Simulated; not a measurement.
**Run report: C2H6BrNSi, molecular dynamics (part 1 of 2)**

C2H6BrNSi, computed with RKS BLYP/6-31G*.

The geometry comes from this level: PBE0-D4/def2-TZVP. Figures and captions count atoms from 1; the log counts them from 0 in places.

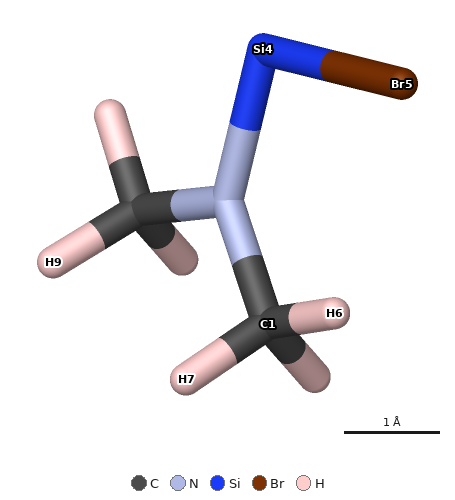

Fig. 1: The structure as given in the input (stick view, seen at a tilt; atoms are numbered from 1 in the order of the input). Bond lengths as drawn: Br–Si 2.29 Å, C–H 1.09 to 1.10 Å, C–N 1.44 to 1.45 Å and N–Si 1.71 Å.

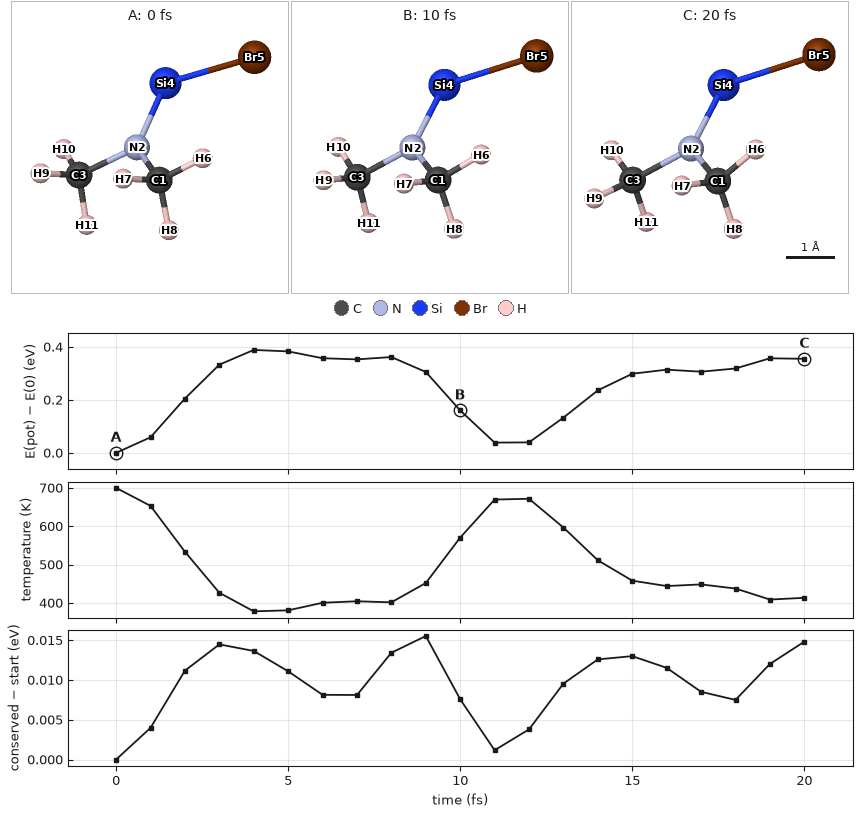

Fig. 2: Frames of the molecular dynamics (ball-and-stick, seen at a tilt) above the curves, on which the letters mark them. The trajectory kept here has 21 frames over 20 fs. The temperature starts at 700 K, ranges from 378 to 700 K and averages 512 K over the second half. The potential energy ends 0.355 eV above its first value. The conserved quantity stays within 0.016 eV. After an unweighted best fit of the last frame on the first, the root-mean-square displacement is 0.21 Å, and H9 has moved furthest (0.40 Å).

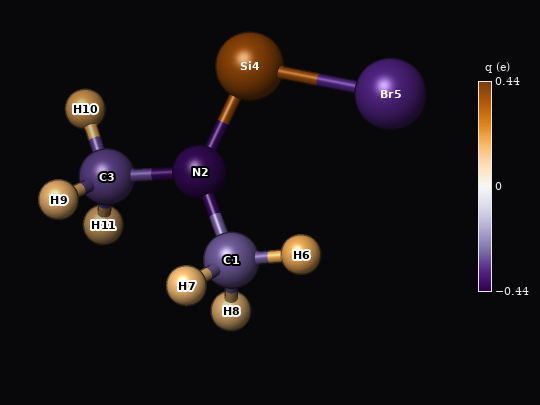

Fig. 3: Mulliken charges, as the colour of each atom (ball-and-stick view, seen at a tilt; atoms are numbered from 1 in the order of the input). By element: C −0.31 to −0.28, N −0.42, Si +0.39, Br −0.36 and H +0.15 to +0.18 e.

The input and output of the run follow.

### Input file
```yaml
crystal:
  periodic: [false, false, false]
  atoms:
    - {symbol: C, position_ang: [0.029288, 0.789183, -0.845115]}
    - {symbol: N, position_ang: [0.047364, -0.018804, 0.352442]}
    - {symbol: C, position_ang: [-0.214965, -1.420913, 0.078896]}
    - {symbol: Si, position_ang: [0.315415, 0.365757, 1.996734]}
    - {symbol: Br, position_ang: [0.673686, 2.622537, 1.914507]}
    - {symbol: H, position_ang: [0.227317, 1.831705, -0.606306]}
    - {symbol: H, position_ang: [0.788115, 0.438519, -1.554195]}
    - {symbol: H, position_ang: [-0.946805, 0.718693, -1.338901]}
    - {symbol: H, position_ang: [0.538965, -1.833586, -0.600708]}
    - {symbol: H, position_ang: [-0.193220, -1.999677, 1.006562]}
    - {symbol: H, position_ang: [-1.199860, -1.550614, -0.383416]}
basis:
  gaussian: {orbitals: "6-31G*"}
hamiltonian: {xc: {name: BLYP}}
md: {timestep: 1 fs, n_steps: 20, ensemble: nvt_nose_hoover, temperature: 700, initial_velocities: maxwell_boltzmann, seed: 21}
```

Launched with:
```bash
dft run in.yaml --threads 4 --pin off --events-out ev --progress --plain --max-ram 10444MiB
```

### Output
```
Functional definition: BLYP
  name "BLYP"
  cite "Becke, Phys. Rev. A 38, 3098 (1988) doi:10.1103/PhysRevA.38.3098"
  cite "Lee, Yang & Parr, Phys. Rev. B 37, 785 (1988) doi:10.1103/PhysRevB.37.785"
  parameter beta = 0.0042
  parameter a = 0.04918
  parameter b = 0.132
  parameter c = 0.2533
  parameter d = 0.349
  exchange = b88_x(beta = beta)
  correlation = lyp_c(a = a, b = b, c = c, d = d)
1334 factors; their error is unknown
mean field evaluation 1: about -81566.4754 eV, gradient 6.7e1 eV
mean field evaluation 2: about -81509.8072 eV, gradient 1.5e2 eV
mean field evaluation 4: about -81576.8097 eV, gradient 1.3e1 eV
mean field evaluation 8: about -81577.1395 eV, gradient 3.3e-1 eV
mean field evaluation 16: about -81577.0514 eV, gradient 3.3e-3 eV
mean field -81577.05142991 eV, -2997.9013451376 hartree, gradient 1.3e-5 eV, S^2 0.000000; 0 other end points of the search recorded, 0 dependent functions left out
the calculation of the forces begins
reference -81577.05173338 eV, -2997.9013562901 hartree; 37, 37 occupied and 74, 74 virtual orbitals, 1334 factors
md step     0: t =     0.00 fs  T =   700.0 K  F+E_penalty+E_count = -81577.05142991 eV  E_kin = 0.814338 eV  conserved = -81576.23709191 eV  (30 SCF iters)
these checks for a lower state are left out or cut short: starts, cluster_reference, orbital_swaps, neighbouring_geometries, increment
1334 factors; their error is unknown
mean field -81576.99278817 eV, -2997.8991900937 hartree, gradient 9.4e-6 eV, S^2 0.000000; 0 other end points of the search recorded, 0 dependent functions left out
[... from here on the field's lines of each further geometry are left out, up to the last ...]
md step     1: t =     1.00 fs  T =   653.0 K  F+E_penalty+E_count = -81576.99278817 eV  E_kin = 0.759681 eV  conserved = -81576.23310885 eV  (32 SCF iters)
md step     2: t =     2.00 fs  T =   533.4 K  F+E_penalty+E_count = -81576.84645865 eV  E_kin = 0.620555 eV  conserved = -81576.22591680 eV  (32 SCF iters)
md step     3: t =     3.00 fs  T =   426.5 K  F+E_penalty+E_count = -81576.71871033 eV  E_kin = 0.496139 eV  conserved = -81576.22261950 eV  (32 SCF iters)
md step     4: t =     4.00 fs  T =   378.0 K  F+E_penalty+E_count = -81576.66305648 eV  E_kin = 0.439727 eV  conserved = -81576.22344282 eV  (32 SCF iters)
md step     5: t =     5.00 fs  T =   380.6 K  F+E_penalty+E_count = -81576.66856711 eV  E_kin = 0.442782 eV  conserved = -81576.22600043 eV  (32 SCF iters)
md step     6: t =     6.00 fs  T =   400.4 K  F+E_penalty+E_count = -81576.69434300 eV  E_kin = 0.465749 eV  conserved = -81576.22895633 eV  (32 SCF iters)
md step     7: t =     7.00 fs  T =   404.2 K  F+E_penalty+E_count = -81576.69869516 eV  E_kin = 0.470269 eV  conserved = -81576.22897946 eV  (32 SCF iters)
md step     8: t =     8.00 fs  T =   401.5 K  F+E_penalty+E_count = -81576.68992758 eV  E_kin = 0.467045 eV  conserved = -81576.22366746 eV  (33 SCF iters)
md step     9: t =     9.00 fs  T =   451.8 K  F+E_penalty+E_count = -81576.74613150 eV  E_kin = 0.525633 eV  conserved = -81576.22156959 eV  (33 SCF iters)
md step    10: t =    10.00 fs  T =   570.3 K  F+E_penalty+E_count = -81576.89152174 eV  E_kin = 0.663459 eV  conserved = -81576.22951920 eV  (32 SCF iters)
md step    11: t =    11.00 fs  T =   669.5 K  F+E_penalty+E_count = -81577.01278758 eV  E_kin = 0.778818 eV  conserved = -81576.23592058 eV  (32 SCF iters)
md step    12: t =    12.00 fs  T =   671.5 K  F+E_penalty+E_count = -81577.01198283 eV  E_kin = 0.781182 eV  conserved = -81576.23329583 eV  (32 SCF iters)
md step    13: t =    13.00 fs  T =   596.5 K  F+E_penalty+E_count = -81576.91846356 eV  E_kin = 0.693936 eV  conserved = -81576.22754580 eV  (32 SCF iters)
md step    14: t =    14.00 fs  T =   511.1 K  F+E_penalty+E_count = -81576.81557158 eV  E_kin = 0.594563 eV  conserved = -81576.22450267 eV  (33 SCF iters)
md step    15: t =    15.00 fs  T =   458.0 K  F+E_penalty+E_count = -81576.75294559 eV  E_kin = 0.532793 eV  conserved = -81576.22409419 eV  (33 SCF iters)
md step    16: t =    16.00 fs  T =   443.9 K  F+E_penalty+E_count = -81576.73757610 eV  E_kin = 0.516404 eV  conserved = -81576.22556613 eV  (32 SCF iters)
md step    17: t =    17.00 fs  T =   448.2 K  F+E_penalty+E_count = -81576.74514118 eV  E_kin = 0.521443 eV  conserved = -81576.22857889 eV  (32 SCF iters)
md step    18: t =    18.00 fs  T =   437.5 K  F+E_penalty+E_count = -81576.73311447 eV  E_kin = 0.508918 eV  conserved = -81576.22959745 eV  (52 SCF iters)
md step    19: t =    19.00 fs  T =   408.7 K  F+E_penalty+E_count = -81576.69463994 eV  E_kin = 0.475498 eV  conserved = -81576.22507856 eV  (33 SCF iters)
the calculation of the forces begins
reference -81576.69683179 eV, -2997.8883138970 hartree; 37, 37 occupied and 74, 74 virtual orbitals, 1334 factors
1334 factors; their error is unknown
mean field evaluation 192: about -81576.6965 eV, gradient 1.1e-5 eV
mean field -81576.69652102 eV, -2997.8883024764 hartree, gradient 1.1e-5 eV, S^2 0.000000; 1 other end points of the search recorded, 0 dependent functions left out
the calculation of the forces begins
reference -81576.69683179 eV, -2997.8883138970 hartree; 37, 37 occupied and 74, 74 virtual orbitals, 1334 factors
md step    20: t =    20.00 fs  T =   413.2 K  F+E_penalty+E_count = -81576.69652102 eV  E_kin = 0.480746 eV  conserved = -81576.22227260 eV  (52 SCF iters)
Total energy: -81576.69683179 eV, -2997.8883138970 hartree
Atom 0 at     0.044084     0.756207    -0.895731 Å, force    -0.332026     0.386671     0.930079 eV/Å
Atom 1 at     0.099263    -0.132232     0.271066 Å, force    -0.039273    -1.357437     0.408048 eV/Å
Atom 2 at    -0.287877    -1.610811     0.036143 Å, force    -0.385116     2.090646    -1.425072 eV/Å
Atom 3 at     0.298067     0.305458     1.959938 Å, force     0.182641     0.177201     0.062159 eV/Å
Atom 4 at     0.684181     2.706726     1.957048 Å, force    -0.096321    -0.539134    -0.085199 eV/Å
Atom 5 at     0.462910     1.749096    -0.582462 Å, force    -0.745110    -0.457802    -0.377156 eV/Å
Atom 6 at     0.687134     0.370394    -1.654879 Å, force     0.619781    -0.477677    -1.107712 eV/Å
Atom 7 at    -1.007393     0.768521    -1.253362 Å, force     0.277169     0.494471    -0.175217 eV/Å
Atom 8 at     0.094353    -2.131360    -0.846135 Å, force     0.897028     0.559157    -0.429485 eV/Å
Atom 9 at    -0.050626    -2.201945     0.851023 Å, force     0.830849    -1.173080     2.218918 eV/Å
Atom 10 at    -1.349132    -1.711391    -0.094843 Å, force    -1.209624     0.296983    -0.019365 eV/Å
Dipole moment:    -0.209354    -0.695066    -0.583788 e Å
```

### Trajectory as extended XYZ (Å, eV, eV/Å), 21 frames, from step=0 to step=20
```
11
Properties=species:S:1:pos:R:3:forces:R:3 step=0 time_fs=0.0 energy=-81577.05143 temperature=700.0
C     0.0293    0.7892   -0.8451   -0.0004   0.3062  -0.4051
N     0.0474   -0.0188    0.3524   -0.0204   0.0140  -0.1784
C    -0.2150   -1.4209    0.0789   -0.0888  -0.4934  -0.0654
Si    0.3154    0.3658    1.9967    0.0860  -0.3329   1.1226
Br    0.6737    2.6225    1.9145    0.1339   0.7513   0.0918
H     0.2273    1.8317   -0.6063    0.0516   0.3052   0.0174
H     0.7881    0.4385   -1.5542    0.2378  -0.0996  -0.2572
H    -0.9468    0.7187   -1.3389   -0.3113  -0.0108  -0.1888
H     0.5390   -1.8336   -0.6007    0.2312  -0.1594  -0.2267
H    -0.1932   -1.9997    1.0066   -0.0031  -0.2100   0.2481
H    -1.1999   -1.5506   -0.3834   -0.3165  -0.0704  -0.1583
11
Properties=species:S:1:pos:R:3:forces:R:3 step=1 time_fs=1.0 energy=-81576.99279 temperature=653.0
C     0.0313    0.7864   -0.8421    0.2481  -0.5916  -1.0460
N     0.0515   -0.0332    0.3502   -0.1162   0.5598  -0.1980
C    -0.2200   -1.4237    0.0769   -0.4671  -1.0793   0.7119
Si    0.3139    0.3628    1.9908    0.1129  -0.2769   1.2135
Br    0.6742    2.6265    1.9166    0.1171   0.6663   0.0655
H     0.2069    1.8108   -0.6116    0.4172   1.0705   0.2905
H     0.7923    0.4290   -1.5825   -0.2197   0.1549   0.2549
H    -0.9430    0.7533   -1.3388   -0.4268  -0.2469  -0.1847
H     0.5534   -1.7927   -0.6044    0.0142  -0.4512  -0.3038
H    -0.1741   -2.0176    1.0434   -0.0670   0.3463  -0.8281
H    -1.2396   -1.5407   -0.3649    0.3873  -0.1519   0.0243
11
Properties=species:S:1:pos:R:3:forces:R:3 step=2 time_fs=2.0 energy=-81576.84646 temperature=533.4
C     0.0336    0.7831   -0.8400    0.3038  -1.0891  -1.5468
N     0.0556   -0.0472    0.3477   -0.2099   1.0926  -0.2092
C    -0.2253   -1.4274    0.0755   -0.6092  -1.4651   1.0792
Si    0.3125    0.3597    1.9852    0.1381  -0.2197   1.2907
Br    0.6746    2.6305    1.9187    0.1013   0.5818   0.0449
H     0.1905    1.8001   -0.6141    0.6854   1.4667   0.4698
H     0.7944    0.4209   -1.6084   -0.5390   0.3440   0.6529
H    -0.9432    0.7855   -1.3404   -0.3936  -0.4584  -0.1139
H     0.5680   -1.7562   -0.6110   -0.2843  -0.6891  -0.2821
H    -0.1556   -2.0321    1.0723   -0.1455   0.6705  -1.5124
H    -1.2756   -1.5323   -0.3462    0.9528  -0.2342   0.1269
11
Properties=species:S:1:pos:R:3:forces:R:3 step=3 time_fs=3.0 energy=-81576.71871 temperature=426.5
C     0.0360    0.7789   -0.8391    0.1941  -0.8791  -1.7756
N     0.0596   -0.0604    0.3452   -0.2884   1.5803  -0.2104
C    -0.2312   -1.4323    0.0749   -0.4923  -1.6486   1.1135
Si    0.3110    0.3566    1.9801    0.1607  -0.1607   1.3493
Br    0.6752    2.6346    1.9209    0.0870   0.4988   0.0320
H     0.1806    1.8035   -0.6121    0.8013   1.2172   0.4813
H     0.7913    0.4162   -1.6281   -0.6722   0.4349   0.8739
H    -0.9472    0.8134   -1.3431   -0.2381  -0.6280   0.0125
H     0.5798   -1.7262   -0.6203   -0.6115  -0.8764  -0.1946
H    -0.1385   -2.0403    1.0867   -0.2151   0.7747  -1.8144
H    -1.3025   -1.5261   -0.3262    1.2745  -0.3129   0.1327
11
Properties=species:S:1:pos:R:3:forces:R:3 step=4 time_fs=4.0 energy=-81576.66306 temperature=378.0
C     0.0387    0.7740   -0.8396   -0.0408  -0.1013  -1.7076
N     0.0633   -0.0726    0.3425   -0.3413   1.9928  -0.2041
C    -0.2374   -1.4385    0.0753   -0.1778  -1.6360   0.9120
Si    0.3097    0.3534    1.9755    0.1801  -0.1010   1.3857
Br    0.6757    2.6388    1.9230    0.0742   0.4182   0.0262
H     0.1784    1.8185   -0.6055    0.7851   0.4640   0.3460
H     0.7817    0.4156   -1.6394   -0.6160   0.4215   0.8970
H    -0.9535    0.8352   -1.3457   -0.0279  -0.7422   0.1606
H     0.5858   -1.7047   -0.6315   -0.8947  -1.0193  -0.0931
H    -0.1235   -2.0410    1.0838   -0.2593   0.6851  -1.7758
H    -1.3171   -1.5229   -0.3050    1.3186  -0.3819   0.0530
11
Properties=species:S:1:pos:R:3:forces:R:3 step=5 time_fs=5.0 energy=-81576.66857 temperature=380.6
C     0.0413    0.7690   -0.8415   -0.3753   0.8363  -1.3767
N     0.0668   -0.0834    0.3396   -0.3645   2.3030  -0.1965
C    -0.2438   -1.4460    0.0763    0.2583  -1.4059   0.5048
Si    0.3084    0.3502    1.9714    0.1957  -0.0431   1.3995
Br    0.6762    2.6430    1.9251    0.0627   0.3408   0.0244
H     0.1838    1.8380   -0.5956    0.6910  -0.3922   0.1474
H     0.7663    0.4190   -1.6421   -0.3774   0.3079   0.7126
H    -0.9600    0.8499   -1.3468    0.1633  -0.7934   0.2900
H     0.5832   -1.6928   -0.6436   -1.0741  -1.1168  -0.0208
H    -0.1110   -2.0352    1.0639   -0.2578   0.3995  -1.3890
H    -1.3192   -1.5234   -0.2833    1.0781  -0.4361  -0.0957
```

The run behind this (11 atoms in its input) took 27 s on 4 threads of Arm Neoverse V2. The host was shared, and the program was a development build.
